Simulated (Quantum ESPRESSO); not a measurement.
## MgO (Periclase): modes at Γ and the response to a field

Which modes does MgO (Periclase) have at the zone centre?

Program: Quantum ESPRESSO 7.5. Level of theory: DFT PBEsol, scalar-relativistic, plane waves, PseudoDojo norm-conserving pseudopotentials. Results are calculated unless marked as measured.

**Measured values to reproduce.**

For MgO, rock salt (commercial single-crystal MgO(001) substrate), “Fully strained epitaxial Ti1-xMgxN(001) layers” (2019, arxiv:1901.10525) gives, by XRD reciprocal space map, 113 reflection: lattice constant a (cubic lattice constant of substrate) 4.212 ± 0.001 Å.

For MgO, rocksalt (wedged single crystal slab, 295 K), “Infrared Optical Properties of Ferropericlase (Mg1-xFexO): Experiment and Theory” (2007, arxiv:0704.2267) gives, by infrared reflectance, oscillator fit: ε∞ (high-frequency dielectric constant) 2.95 ± 0.1; infrared mode (TO phonon at Gamma (T1u)) 396.5 cm⁻¹.

This is a report of a sequence of runs, with most program output left out.

The database entry behind the starting cell differs from later determinations by our own check (about 0.1 % long), so it need not match the best structure at ambient conditions.

**1. Starting point**

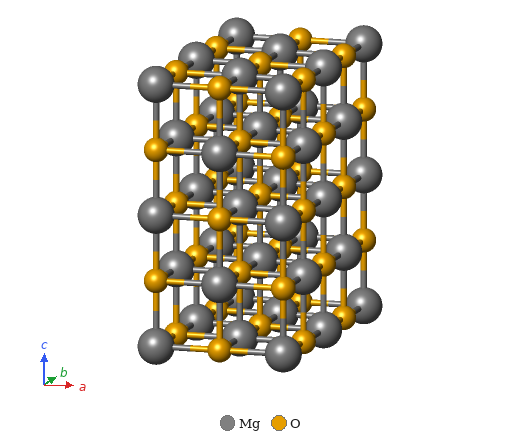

The starting structure, seen slightly off an axis (magnesium grey, oxygen orange). 1×2×2 cells are drawn. This picture shows the conventional cell, with its axes. Some periodic images of atoms are drawn too.

**2. A probe with smearing**

Before anything dear is run, a loose run with smearing shows whether this is a metal and how far the cell is from rest.

File probe.in:

```
&CONTROL
  calculation = 'scf'
  prefix      = 'x'
  outdir      = './tmp'
  pseudo_dir  = './pseudo'
  tprnfor     = .true.
  tstress     = .true.
  verbosity   = 'high'
/
&SYSTEM
  ibrav       = 0
  nat         = 2
  ntyp        = 2
  ecutwfc     = 92.0
  occupations = 'smearing'
  smearing    = 'gaussian'
  degauss     = 0.01
/
&ELECTRONS
  conv_thr         = 1.0d-07
  mixing_beta      = 0.7
  electron_maxstep = 100
/
ATOMIC_SPECIES
 Mg     24.3050  Mg.upf
 O      15.9990  O.upf
CELL_PARAMETERS angstrom
    -2.108500000    0.000000000    2.108500000
     0.000000000    2.108500000    2.108500000
    -2.108500000    2.108500000    0.000000000
ATOMIC_POSITIONS crystal
 Mg     0.000000000   0.000000000   0.000000000
 O      0.500000000   0.500000000   0.500000000
K_POINTS automatic
 8 8 8 0 0 0
```

On the command line:

```console
$ OMP_NUM_THREADS=1 mpirun -n 4 pw.x -nk 4 -in probe.in > probe.out
```

Elapsed: 2.9 s, on 4 MPI ranks of Arm Neoverse V2, shared host; 11 s of CPU time.

This step gave:

```yaml
volume_per_atom: 9.374 Å³
pressure: -0.3660 GPa
gap_on_the_k_mesh: 4.630 eV
```

A gap of 4.6 eV opens on this mesh, so the crystal is taken as an insulator; the start stands at -0.37 GPa.

**3. Relaxation**

The relaxation runs at a cutoff a fifth above that of the response, since stress converges more slowly with the basis than frequencies do. Forces and stress are brought to rest with tight thresholds.

File relax.in:

```
&CONTROL
  calculation   = 'vc-relax'
  prefix        = 'x'
  outdir        = './tmp'
  pseudo_dir    = './pseudo'
  tprnfor       = .true.
  tstress       = .true.
  forc_conv_thr = 2.0d-05
  etot_conv_thr = 1.0d-07
  nstep         = 40
/
&SYSTEM
  ibrav       = 0
  nat         = 2
  ntyp        = 2
  ecutwfc     = 110
  occupations = 'fixed'
  nbnd        = 10
/
&ELECTRONS
  conv_thr         = 1.0d-11
  mixing_beta      = 0.7
  electron_maxstep = 100
/
&IONS
/
&CELL
  press_conv_thr = 0.2
/
ATOMIC_SPECIES
 Mg     24.3050  Mg.upf
 O      15.9990  O.upf
CELL_PARAMETERS angstrom
    -2.108500000    0.000000000    2.108500000
     0.000000000    2.108500000    2.108500000
    -2.108500000    2.108500000    0.000000000
ATOMIC_POSITIONS crystal
 Mg     0.000000000   0.000000000   0.000000000
 O      0.500000000   0.500000000   0.500000000
K_POINTS automatic
 8 8 8 0 0 0
```

On the command line:

```console
$ OMP_NUM_THREADS=1 mpirun -n 4 pw.x -nk 4 -in relax.in > relax.out
```

Elapsed: 13 s, on 4 MPI ranks; 50 s of CPU time.

Little changed from the start: no atom moved by 0.005 Å and no cell edge by 0.1 %.

The last row of the table of steps is pw.x's closing run on a basis chosen anew for the final cell, so its energy can jump.

This step gave:

```
volume per atom   : 9.354 Å³
pressure          : 0 GPa
gap on the k-mesh : 4.651 eV
```

The volume changes by -0.2 % from the cell with which this run began.

**4. Ground state**

The response is built on this ground state, so it is converged far tighter than an energy would need. With a gap, occupations are fixed, which also allows the response to an electric field.

File scf.in:

```
&CONTROL
  calculation = 'scf'
  prefix      = 'x'
  outdir      = './tmp'
  pseudo_dir  = './pseudo'
  tprnfor     = .true.
  tstress     = .true.
/
&SYSTEM
  ibrav       = 0
  nat         = 2
  ntyp        = 2
  ecutwfc     = 92.0
  occupations = 'fixed'
  nbnd        = 10
/
&ELECTRONS
  conv_thr         = 1.0d-12
  mixing_beta      = 0.7
  electron_maxstep = 100
/
ATOMIC_SPECIES
 Mg     24.3050  Mg.upf
 O      15.9990  O.upf
CELL_PARAMETERS angstrom
    -2.107033629    0.000000000    2.107033629
     0.000000000    2.107033629    2.107033629
    -2.107033629    2.107033629    0.000000000
ATOMIC_POSITIONS crystal
 Mg     0.000000000   0.000000000   0.000000000
 O      0.500000000   0.500000000   0.500000000
K_POINTS automatic
 8 8 8 0 0 0
```

On the command line:

```console
$ OMP_NUM_THREADS=1 mpirun -n 4 pw.x -nk 4 -in scf.in > scf.out
```

The job ended after 3.6 s (4 MPI ranks; 14 s of CPU time).

Numbers from this step:

```
pressure : -0.01400 GPa
```

The cell stands at -0.014 GPa, close enough for phonons.

**5. Zone-centre response**

At q = 0 one unit cell holds all displacements; symmetry groups them into irreducible representations that are solved one by one. The response to a field gives ε∞ and the Born charges, which polar modes need.

File ph.in:

```
phonons
&INPUTPH
  prefix = 'x'
  outdir = './tmp'
  fildyn = 'g.dyn'
  tr2_ph = 1.0d-18
  epsil  = .true.
/
0.000000000000 0.000000000000 0.000000000000
```

On the command line:

```console
$ OMP_NUM_THREADS=1 mpirun -n 4 ph.x -nk 4 -in ph.in > ph.out
```

Elapsed: 52 s, on 4 MPI ranks.

Numbers from this step:

| Quantity | Value |
| --- | --- |
| miss of the charge sum rule | 4.10e-4 e |
| largest acoustic frequency at the zone centre before the sum rule | -24.38 cm⁻¹ |
| highest optical zone-centre mode (no LO-TO term) | 385.2 cm⁻¹ |
| lowest optical zone-centre mode | 385.2 cm⁻¹ |
| mean high-frequency dielectric constant | 3.234 |
| largest Born charge in size (third of the trace) | 1.986 e |

Born charge (rows field, columns displacement), before the sum rule (e), principal values of the symmetric part by kind of site:

```csv
atom,atoms with these values,low,middle,high,mean
Mg1,1,1.99,1.99,1.99,1.99
O2,1,-1.99,-1.99,-1.99,-1.99
```

In full for O2:

```
-1.99  0.00  0.00
 0.00 -1.99  0.00
 0.00  0.00 -1.99
```

High-frequency dielectric tensor:

```
3.23 0.00 0.00
0.00 3.23 0.00
0.00 0.00 3.23
```

The acoustic modes at Γ come out as far as 24.4 cm⁻¹ from zero, where they should vanish, a sizeable error of basis and grid or of the response kernel of this functional; the Born charges miss their sum rule by 4.1e-4 e, which is good.

**6. Modes with the sum rule**

A rigid shift of the crystal must cost nothing, but grids and finite bases break this; the acoustic sum rule is imposed before the matrix is diagonalised again. With Born charges the intensities follow, and the static dielectric tensor.

File dynmat.in:

```
&INPUT
  fildyn = 'g.dyn'
  asr    = 'simple'
  fileig = 'dynmat.eig'
  lperm  = .true.
/
```

On the command line:

```console
$ dynmat.x -in dynmat.in > dynmat.out
```

Elapsed: 0.48 s, on 1 thread.

This step gave:

| Item | Value |
| --- | --- |
| highest optical zone-centre mode (no LO-TO term) | 386.7 cm⁻¹ |
| lowest optical zone-centre mode | 386.7 cm⁻¹ |
| mean static dielectric constant | 10.42 |

Unit eigenvectors of the mass-weighted matrix after the sum rule; no LO-TO term. The modes at Γ (shares of kinetic energy by element, %):

```csv
mode,frequency (cm⁻¹),symmetry,Mg %,O %
1,0.0,acoustic,60,40
2,0.0,acoustic,60,40
3,0.0,acoustic,60,40
4,386.7,T1u,40,60
5,386.7,T1u,40,60
6,386.7,T1u,40,60
```

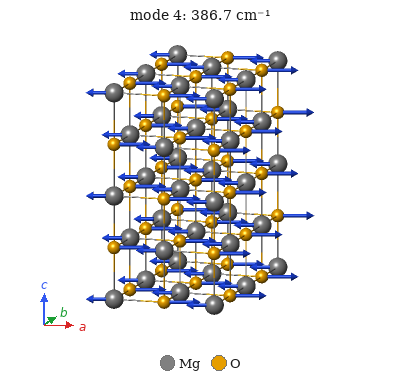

Displacement patterns of mode 4 at Γ; arrows are exaggerated. 1×2×2 conventional cells are drawn. Some periodic images of atoms are drawn too.

Degenerate modes summed, no LO-TO term. Infrared lines, with heights relative to the strongest:

```csv
position (cm⁻¹),lines merged,label,"IR intensity, relative"
387,3,T1u,100
```

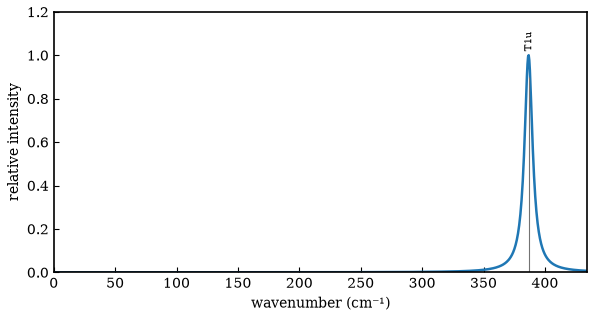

The infrared spectrum, broadened with Lorentzians of width 8 cm⁻¹; bars mark the lines.

Static dielectric tensor (ions relaxed, fixed cell):

```
10.42  0.00  0.00
 0.00 10.42  0.00
 0.00  0.00 10.42
```

The rule also moves an optical mode by 1.5 cm⁻¹.

**7. A frozen mode**

The atoms are moved along one mode, by 0.015 Å at most in any Cartesian component, and the restoring forces give its frequency without the response code: a check of the response kernel of this functional.

File frozen.in:

```
&CONTROL
  calculation = 'scf'
  prefix      = 'x'
  outdir      = './tmp'
  pseudo_dir  = './pseudo'
  tprnfor     = .true.
/
&SYSTEM
  ibrav       = 0
  nat         = 2
  ntyp        = 2
  ecutwfc     = 92.0
  occupations = 'fixed'
  nbnd        = 10
/
&ELECTRONS
  conv_thr         = 1.0d-11
  mixing_beta      = 0.7
  electron_maxstep = 100
/
ATOMIC_SPECIES
 Mg     24.3050  Mg.upf
 O      15.9990  O.upf
CELL_PARAMETERS angstrom
    -2.107033629    0.000000000    2.107033629
     0.000000000    2.107033629    2.107033629
    -2.107033629    2.107033629    0.000000000
ATOMIC_POSITIONS crystal
 Mg     0.001616655  -0.001616655  -0.003069776
 O      0.497544291   0.502455709   0.504663304
K_POINTS automatic
 8 8 8 0 0 0
```

On the command line:

```console
$ OMP_NUM_THREADS=1 mpirun -n 4 pw.x -nk 4 -in frozen.in > frozen.out
```

It took 11 s on 4 MPI ranks; 44 s of CPU time.

Numbers from this step:

- frequency from the forces: 389.2 cm⁻¹
- frequency from linear response: 386.7 cm⁻¹

The forces give 389.2 cm⁻¹ against 386.7 cm⁻¹ from linear response after the sum rule and 385.2 cm⁻¹ before it.

**8. The LO-TO splitting (1 0 0)**

A longitudinal polar mode sets up a macroscopic field that stiffens it; the term hangs on the direction from which q goes to zero.

File dynmat.in:

```
&INPUT
  fildyn = 'g.dyn'
  asr    = 'simple'
  fileig = 'dynmat.eig'
  q(1)   = 1.0
  q(2)   = 0.0
  q(3)   = 0.0
/
```

On the command line:

```console
$ dynmat.x -in dynmat.in > dynmat.out
```

The job ended after 0.48 s (1 thread).

Numbers from this step:

| Item | Value |
| --- | --- |
| highest mode moved by the LO-TO term | 694.2 cm⁻¹ |

Zone-centre frequencies as printed; negative means imaginary. Modes:

```csv
mode,frequency (cm⁻¹)
1,0
2,0
3,0
4,386.7
5,386.7
6,694.2
```

The field moves one mode, from 387 to 694 cm⁻¹; the others stay.

**9. What came out**

| Quantity | Value |
| --- | --- |
| space group after relaxation | Fm-3m |
| volume per atom | 9.35 Å³ |
| gap on the k-mesh | 4.65 eV |
| highest optical zone-centre mode (no LO-TO term) | 386.7 cm⁻¹ |
| highest mode moved by the LO-TO term | 694.2 cm⁻¹ |
| mean high-frequency dielectric constant | 3.23 |
| largest Born charge in size (third of the trace) | 1.99 e |
| mean static dielectric constant | 10.4 |
| imaginary optical modes at the zone centre (no q mesh in this session) | none |

**Reading.** At the PBEsol level the optical modes of MgO (Periclase) at the zone centre (no LO-TO term) lie at 387 cm⁻¹. Along the directions run, the highest mode that the macroscopic field moves lies at 694 cm⁻¹. Lattice motion raises the mean dielectric constant from 3.234 to 10.42. The Born charge of O is -1.986 e against a formal charge of -2, close to the ionic value. The Lyddane-Sachs-Teller relation holds: (ωLO/ωTO)² is 3.22 and ε₀/ε∞ is 3.22. These are harmonic frequencies at zero temperature: anharmonic shifts and linewidths and thermal expansion are left out.

Comparison with the measured values:

| quantity | measured | PBEsol PseudoDojo norm-conserving, Quantum ESPRESSO |
| --- | --- | --- |
| lattice constant a (Å) | 4.212 | 4.214 (+0.0 %) |
| ε∞ (mean of the tensor) | 2.95 | 3.23 (+9.6 %) |
| infrared mode, TO phonon at Gamma (T1u) (cm⁻¹) | 396.5 | 387 (-2.5 %) |

Measured values from arxiv:1901.10525 (2019) and arxiv:0704.2267 (2007).

How well it matches: The lattice constant a matches within 0.05 %: good agreement. The ε∞ is off by +9.6 %: fair agreement. The infrared mode is off by -2.5 %: good agreement. The grades are ours: good and fair within 0.7 and 1.5 % for the lattice constant a, 7 and 18 % for the ε∞ and 3 and 7 % for the infrared mode. For lattice constants and infrared mode the calculation has a static lattice, without zero-point motion or thermal expansion (measured at up to 295 K).

[Host names and launcher messages were left out of these logs when they were recorded.]

[Logs are printed without paths, hosts, clocks, repeated set-up lines and the standing remarks that a program may print on its own settings, such as how far it seeks lower states.]

[Hosts, paths, dates, database ids (printed as entryN), source tags and the programs' standing remarks are cut or masked in the printed files.]
